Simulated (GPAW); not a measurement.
# BaTiO3: what the fields show

```xyz
15
Lattice="5.6547 0.0000 0.0000 -2.8274 4.8971 0.0000 0.0000 0.0000 6.9552" Properties=species:S:1:pos:R:3 pbc="T T T"
Ba    0.0000    0.0000    0.0000
Ba    2.8274    1.6324    2.3184
Ba    0.0000    3.2648    4.6368
Ti    0.0000    3.2648    1.0514
Ti    0.0000    0.0000    3.3698
Ti    2.8274    1.6324    5.6882
O     1.3885    2.4631    0.0805
O    -1.4388    4.0955    2.3988
O     4.2159    0.8307    4.7172
O    -1.3885    2.4631    0.0805
O     1.4388    4.0955    2.3988
O     1.4389    0.8307    4.7172
O     0.0000    4.8681    0.0805
O     0.0000    1.6033    2.3988
O     2.8274    3.2357    4.7172
```

Space group R3m; computed pressure about 6 GPa in this cell.

All numbers below come from Kohn-Sham DFT of a periodic cell, PBE, GPAW PAW data sets (gpaw-data 1.2.1) in GPAW 26.7.0.

In a PAW calculation such maps are meaningful between the atoms, not at the nuclei.

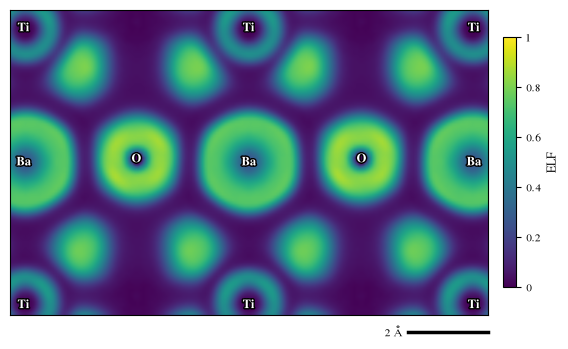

Figure 1. Electron localisation function on the (100) plane of the conventional cell.

> Interpret the plot.

Atoms in the plane: Ba, Ti and O.
Atoms just off the plane (O, 0.8 Å away) can leave unmarked features too.
Ba–O (2.83 Å): the ELF is about 0.10 at the midpoint; a closed-shell, largely ionic contact.
The features right at Ba and Ti lie inside the PAW spheres, where the map follows smoothed inner orbitals and isn't to be read closely.

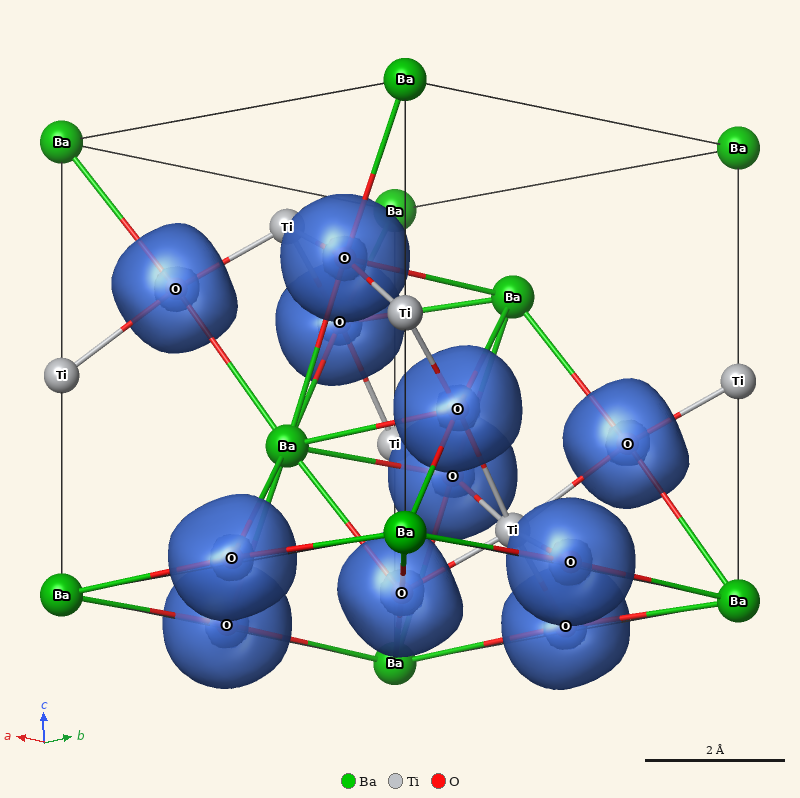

Figure 2. Isosurface of the ELF at 0.65 (blue), seen at an oblique angle. Only the valence region is drawn (cores and ρ < 0.01 e/Å³ removed). Sticks mark near contacts.

> Describe the localisation domains.

At this value the surface marks out nine regions wrapped around O (the valence shell of each), counted in one cell of 15 atoms. Any copies at cell faces, edges or corners count once.


Ti–O (1.87 Å): the ELF peaks at about 0.85 in the valence shell of O, 0.5 Å from its nucleus, and is about 0.30 at the midpoint (no localised pair shows between them). Ba–O (2.79 Å): the ELF is about 0.15 at the midpoint (a largely ionic contact).

> Does the calculation make it a metal, or give it a gap?

It is gapped, with a Kohn–Sham gap of 2.5 eV on the k-point mesh, an upper bound to the gap of this method.

Timing: the PBE single point behind this (5 atoms in its input) needed 85 s of wall time on one thread of Arm Neoverse V2. The host was shared with other jobs, which can slow a run.
